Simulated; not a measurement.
## LaHg: single-point calculation

The run: single-point calculation of LaHg (Pm-3m, 2 atoms in the cell). Method and program: DFT, r2SCAN, PAW with the program's default frozen-core files, scalar-relativistic; levels and slopes on a fine mesh, independent-particle optical spectra, no spin polarisation.

The structure derives from an entry of the Crystallography Open Database. It belongs to a series of runs on one base structure; here: PAW files in place of LAPW. Figures and captions count atoms from 1; the log counts them from 0 in places.

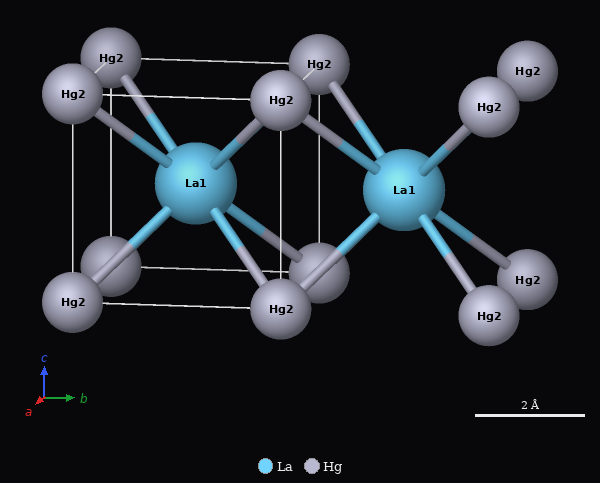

Figure 1. The input geometry (ball-and-stick view of the cell of the calculation, repeated 1 × 2 × 1, seen slightly off an axis; atoms are numbered from 1 in the order of the input). Near neighbours in the crystal (not all of them lie inside the picture): La has 8 Hg at 3.38 Å; Hg has 8 La at 3.38 Å.

Input
```yaml
crystal:
  lattice:
    - [3.90057356474, 0.0, 0.0]
    - [0.0, 3.90057356474, 0.0]
    - [0.0, 0.0, 3.90057356474]
  atoms:
    - { symbol: La, position: [0.5, 0.5, 0.5] }
    - { symbol: Hg, position: [0.0, 0.0, 0.0] }
kpoints:
  mp_grid: { grid: [10, 10, 10] }
scf:
  occupations: { method: fermi_dirac, width: 0.05 }
hamiltonian:
  xc: r2scan
  pseudopotentials: { kind: paw }
output:
  forces: true
  stress: true
  eigenvalues: true
  eigenstates:
    nscf_kmesh: { grid: [16, 16, 16] }
    de_dk: true
    e_range: [-14, 14]
  optics:
    e_range: [0, 20]
    de: 0.2
    sigma: 0.1
    bands: { spectra_wanted_up_to: 20 }
    nscf_kmesh: { grid: [16, 16, 16] }
    drude_damping: 0.2
checkpoint:
  write: ck
  write_wavefunctions: false
```

Run as:
```bash
dft run input.yaml --threads 1 --pin off --max-ram 3072MiB --backend cpu --events-out ev --progress --plain --runs-dir out
```

Log
```
Engine: dft, aarch64-unknown-linux-gnu
Pseudopotentials: kind: paw
Pseudopotential: La, paw, valence charge 11, recommended cutoff 500 eV (meta_gga), La.paw
Pseudopotential: Hg, paw, valence charge 20, recommended cutoff 500 eV (meta_gga), Hg.paw
Functional definition: r2SCAN
  parameter k0 = 0.174
  parameter k1 = 0.065
  parameter a1 = 4.9479
  exchange = r2scan_x(k0 = k0, k1 = k1, a1 = a1)
  correlation = r2scan_c
Crystal: 2 atoms, lattice volume = 59.345 Å³
Basis set: ecut = 500 eV, 1503 PW (Γ), exchange–correlation on 120×120×120 points (64 copies of the dense FFT grid, shifted against one another)
Bands: 20, of which v1, the nominal top of the filled ones, is band 16 counted from 1 (15 counted from 0)
Symmetry: 48 space group operations
Space group: Pm-3m (ITA 221), of the structure as read, at distance tolerance 3.9e-5 Å
k-points: 56 of 1000
Non-local potential: La, projectors of the file, l = 0: 3, l = 1: 2, l = 2: 2, l = 3: 3
Non-local potential: Hg, projectors of the file, l = 0: 3, l = 1: 2, l = 2: 2, l = 3: 1
PAW form: soft (Blöchl's): semilocal exchange-correlation on the pseudo side does not see the compensation charge
PAW frozen core: La, regenerated for the run's functional (the file was generated under x = pbe(κ = 0.804, μ = 0.2195149727645171), c = pbe(β = 0.06672455060314922))
PAW frozen core: Hg, regenerated for the run's functional (the file was generated under x = pbe(κ = 0.804, μ = 0.2195149727645171), c = pbe(β = 0.06672455060314922))
PAW one-centre angular grid: La, 974 points (default); XC on 160 Gauss nodes
PAW one-centre angular grid: Hg, 590 points (default); XC on 160 Gauss nodes
Initial density: superposition of atomic densities (neutral atoms: chi_scale 0, normalization atom), corrected by the library's trained network
Initial wavefunctions: pseudopotential atomic-orbital guess
Functional: x = r2scan, c = r2scan; τ floored in thin density (d = 2e-4 eV/Å³)
SCF iter   1: F=—  HF=-20093.619707 eV  |F-HF|=—  |Δ(HF+E_count)|=         —  Δρ=9.30e-3  dr2=1.21e-1  dr2_τ=5.68e-3  ethr=1.77e-3  ⟨swp⟩=5.0  Hψ=4367  notcnv=0
preconditioner: auto → Kerker (q_TF=auto, 2.448 Å⁻¹)  [metal: Δε(μ)=0.019 eV  Ē_g=10.954 eV  σ=0.050 eV  W_gap=0.10  n_scr=18 (ndim 8)  ℏωp=22.1 eV  f_vac=0.000  D(μ)=2.76/eV (n_scr^D=26)]
SCF iter   2: F=—  HF=-20093.662432 eV  |F-HF|=—  |Δ(HF+E_count)|=   4.27e-2  Δρ=5.43e-3  dr2=4.96e-2  dr2_τ=7.77e-4  ethr=3.91e-4  ⟨swp⟩=3.9  Hψ=2561  notcnv=0
SCF iter   3: F=—  HF=-20093.653444 eV  |F-HF|=—  |Δ(HF+E_count)|=   8.99e-3  Δρ=1.42e-3  dr2=2.11e-3  dr2_τ=1.71e-4  ethr=1.60e-4  ⟨swp⟩=3.2  Hψ=1988  notcnv=0
SCF iter   4: F=—  HF=-20093.653766 eV  |F-HF|=—  |Δ(HF+E_count)|=   3.22e-4  Δρ=5.27e-4  dr2=3.26e-4  dr2_τ=3.53e-6  ethr=6.80e-6  ⟨swp⟩=2.5  Hψ=2372  notcnv=0
SCF iter   5: F=—  HF=-20093.653809 eV  |F-HF|=—  |Δ(HF+E_count)|=   4.31e-5  Δρ=1.65e-4  dr2=2.11e-5  dr2_τ=1.35e-6  ethr=1.05e-6  ⟨swp⟩=2.6  Hψ=1769  notcnv=0
SCF iter   6: F=—  HF=-20093.653823 eV  |F-HF|=—  |Δ(HF+E_count)|=   1.39e-5  Δρ=3.40e-5  dr2=1.70e-6  dr2_τ=1.83e-7  ethr=6.82e-8  ⟨swp⟩=2.0  Hψ=1734  notcnv=0
SCF iter   7: F=—  HF=-20093.653821 eV  |F-HF|=—  |Δ(HF+E_count)|=   2.11e-6  Δρ=1.25e-5  dr2=9.27e-8  dr2_τ=2.73e-9  ethr=5.48e-9  ⟨swp⟩=2.1  Hψ=1534  notcnv=0
SCF iter   8: F=—  HF=-20093.653821 eV  |F-HF|=—  |Δ(HF+E_count)|=   1.35e-7  Δρ=3.67e-6  dr2=7.28e-9  dr2_τ=4.67e-10  ethr=2.99e-10  ⟨swp⟩=2.0  Hψ=1758  notcnv=0
SCF iter   9: F=—  HF=-20093.653821 eV  |F-HF|=—  |Δ(HF+E_count)|=   9.74e-9  Δρ=1.18e-6  dr2=1.55e-9  dr2_τ=2.72e-11  ethr=2.35e-11  ⟨swp⟩=2.0  Hψ=1786  notcnv=0
SCF iter  10: F=—  HF=-20093.653821 eV  |F-HF|=—  |Δ(HF+E_count)|=  3.89e-10  Δρ=2.78e-7  dr2=3.65e-11  dr2_τ=2.47e-12  ethr=5.01e-12  ⟨swp⟩=2.0  Hψ=1643  notcnv=0
SCF iter  11: F=-20093.653821 eV  HF=-20093.653821 eV  |F-HF|=7.28e-12  |Δ(HF+E_count)|=  4.37e-11  Δρ=8.39e-8  dr2=4.49e-12  dr2_τ=6.68e-13  ethr=1.00e-12  ⟨swp⟩=6.1  Hψ=5248  notcnv=0
SCF 1 converged in 11 iterations: F = -20093.653821 eV  dr2 = 4.49e-12
  greatest PAW one-centre occupation: 1.001 electrons in one spin orbital (limit 2), on the Hg atom at site 1 (counted from 0), in its partial waves of l = 0
```

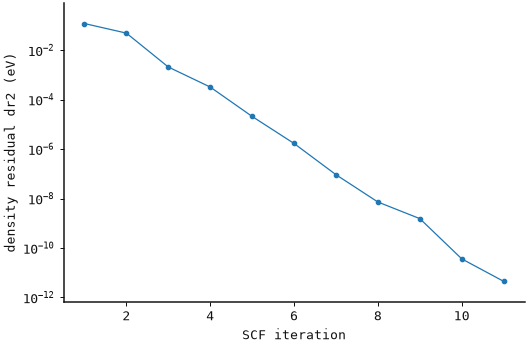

Figure 2. Convergence of the self-consistent field: density residual dr2 against the SCF iteration. The residual falls at every step.

```
NSCF: frozen V_eff on 165 k-points
Optics k sum: 0 of 165 k-points
Optics k sum: 9 of 165 k-points
Optics k sum: 17 of 165 k-points
Optics k sum: 25 of 165 k-points
Optics k sum: 33 of 165 k-points
Optics k sum: 42 of 165 k-points
Optics k sum: 50 of 165 k-points
Optics k sum: 58 of 165 k-points
Optics k sum: 66 of 165 k-points
Optics k sum: 75 of 165 k-points
Optics k sum: 83 of 165 k-points
Optics k sum: 91 of 165 k-points
Optics k sum: 99 of 165 k-points
Optics k sum: 108 of 165 k-points
Optics k sum: 116 of 165 k-points
Optics k sum: 124 of 165 k-points
Optics k sum: 132 of 165 k-points
Optics k sum: 141 of 165 k-points
Optics k sum: 149 of 165 k-points
Optics k sum: 157 of 165 k-points
Optics k sum: 165 of 165 k-points
Optics k sum: 0 of 165 k-points
Optics k sum: 9 of 165 k-points
Optics k sum: 17 of 165 k-points
Optics k sum: 25 of 165 k-points
Optics k sum: 33 of 165 k-points
Optics k sum: 42 of 165 k-points
Optics k sum: 50 of 165 k-points
Optics k sum: 58 of 165 k-points
Optics k sum: 66 of 165 k-points
Optics k sum: 75 of 165 k-points
Optics k sum: 83 of 165 k-points
Optics k sum: 91 of 165 k-points
Optics k sum: 99 of 165 k-points
Optics k sum: 108 of 165 k-points
Optics k sum: 116 of 165 k-points
Optics k sum: 124 of 165 k-points
Optics k sum: 132 of 165 k-points
Optics k sum: 141 of 165 k-points
Optics k sum: 149 of 165 k-points
Optics k sum: 157 of 165 k-points
Optics k sum: 165 of 165 k-points
NSCF: frozen V_eff on 165 k-points
output.optics: what the bands over the 49 summed would add to eps1, eps2 and the energy-loss function is held between a lower and an upper bound (7 Lanczos steps). eps1, eps2 and their loss function (loss_summed_bands) are given on every row as the summed bands alone make them. Along an axis, on a row where the two bounds hold the loss function to about 1 % of the greater of itself and 0.5 % of |1/eps|, its cell (loss_completed) is given, with the completed eps1 and eps2 that it is formed of (a cell that is left empty reads nan in the table and null in the record). The two bounds hold it so along every axis on all 100 rows up to 20.000 eV. The run works to bound the rows up to 20.000 eV and no higher ones: a peak of the loss function over that energy may be left empty with no warning. To have the run work for it, set output.optics.bands.spectra_wanted_up_to to a higher energy. perfect_screening_sum, loss_f_sum_n_eff and, beside carriers, perfect_screening_limit are those of loss_summed_bands: over the bounded function the two sums would run over rows that are not all bounded, and lack what the bands left out lay past the top of the energy grid. Bounded is said of the bands left out alone, which are those that the basis at basis.ecutwfc holds: it says nothing of that cutoff, of the k-point mesh, of what the sum inside its cells errs by (eps2_relative_error), of the factors of all_electron_strengths, nor of how far the SCF is converged. The bands left out are taken at the k-points, and what their mean over the points' cells stands off that by is in neither bound: the run's estimate of it, which the test of a row counts in, is 0.03 % of |eps| at the most among the values given; where the mean stood off by over 0.5 % the points' spread read 0.1 to 3 times that
SCF converged after 11 iterations
Free energy (F): -20093.653821 eV
Harris-Foulkes:  -20093.653821 eV  (|F-HF|=7.28e-12)
Internal energy: -20093.630049 eV  (E = F + TS)
E sigma→0 (E₀):  -20093.641935 eV
Entropy (-TS):   -0.023772 eV (-11.886 meV/atom)
Fermi energy:    13.282161 eV
--- Per-component energies (eV) ---
  E_band       = -482.867309
  E_kinetic    = 795.326636
  E_local      = -3352.208167  (includes V_loc(G=0)·N_el)
  E_nonlocal   = 165.123933
  E_hartree    = 1426.722352
  E_xc         = -341.020794
  E_vxc        = -451.704400  (∫ρ·V_xc dr)
  E_paw        = -15407.611842  (= ΣΔE_a)
  E_vpaw       = -521.565757  (= ΣTr[D̂ρ^β])
  E_aug_tail   = 0.000376  (compensation charges beyond the density's cutoff)
  E_vtau       = 28.715500  (kinetic-family band-sum trace: ∫τ·v_τ [+ j·A + Jᵃ·Aᵃ] dr)
  E_ewald      = -3379.882128
  E_core_change = -0.080415  (= ΣΔE_core)
  E_smearing   = -0.023772  (= −TS)
  E_closure    = 0.000000  (closes the sum)
  Σ components = -20093.653821   (vs F -20093.653821, Δ=0.00e0)
--- Forces (eV/Å), atoms counted from 1 ---
  atom   1  La     0.00000000    -0.00000000     0.00000000
  atom   2  Hg    -0.00000000     0.00000000    -0.00000000
  max |Σ_I F_I| component: 9.27e-30 eV/Å
--- Stress (GPa, compression-positive) ---
       -0.024212       0.000000       0.000000
        0.000000      -0.024212       0.000000
        0.000000       0.000000      -0.024212
  P = ⅓ Tr σ = -0.0242 GPa (-0.242 kbar)
--- Band table (eV; the first three rows and the last of 56) ---
  k-point 0: bands = ["-104.5482", "-52.3351", "-52.3351", "-52.3351", "-21.2179", "-4.2478", "-4.2478", "-4.2478", "5.3137", "5.3137", "5.7330", "5.7330", "5.7330", "5.9647", "13.2780", "13.2780", "14.8220", "14.8220", "14.8220", "14.9557"]
  k-point 1: bands = ["-104.5482", "-52.3352", "-52.3351", "-52.3351", "-21.2136", "-4.3108", "-4.2440", "-4.2440", "5.3237", "5.3591", "5.7306", "5.7306", "5.7364", "6.1157", "13.2716", "13.3033", "14.7342", "14.8035", "14.8035", "14.9477"]
  k-point 2: bands = ["-104.5482", "-52.3355", "-52.3351", "-52.3351", "-21.2023", "-4.4706", "-4.2341", "-4.2341", "5.3499", "5.4755", "5.7247", "5.7247", "5.7450", "6.5478", "13.0794", "13.2540", "14.6086", "14.7217", "14.7217", "14.9264"]
  k-point 55: bands = ["-104.5481", "-52.3362", "-52.3362", "-52.3362", "-21.0898", "-4.6714", "-4.6714", "-4.6714", "5.6648", "5.6648", "5.6648", "6.0705", "6.0705", "10.2893", "11.0272", "11.0272", "11.0272", "14.9917", "14.9917", "14.9917"]
--- Fermi surface from the table of eigenstates, both spin states counted (twice the sheets' area in a run without spin) ---
  How far the three rows differ hints at the mesh's error and does not bound it.
  reading                E - E_F (eV)   area (Å⁻²)  resistivity times mean free path along x, y, z (Ω·m²), under one mean free path over the surface
  by tetrahedra                0.0112       26.298  1.1625e-15  1.1625e-15  1.1625e-15
  by the states' slopes        0.0123       28.582  1.0696e-15  1.0696e-15  1.0696e-15
  on every second point        0.0094       24.093  1.2689e-15  1.2689e-15  1.2689e-15
```

Key numbers

- outcome: converged
- space group (tolerance 0.01 Å): Pm-3m (221)
- electrons treated: 31
- free energy: −20093.6538 eV
- Fermi energy: 13.282 eV
- pressure: −0.02 GPa
- largest force (length of the vector): under 0.001 eV/Å
- hardware: 1 thread of Arm Neoverse V1, 112 GiB of memory available, shared host
- wall time: 4.9 min
- peak memory: 1.9 GiB

Warnings of the run: the optical spectrum is taken on partly filled bands. Spin–orbit coupling is left out, which matters for Hg.
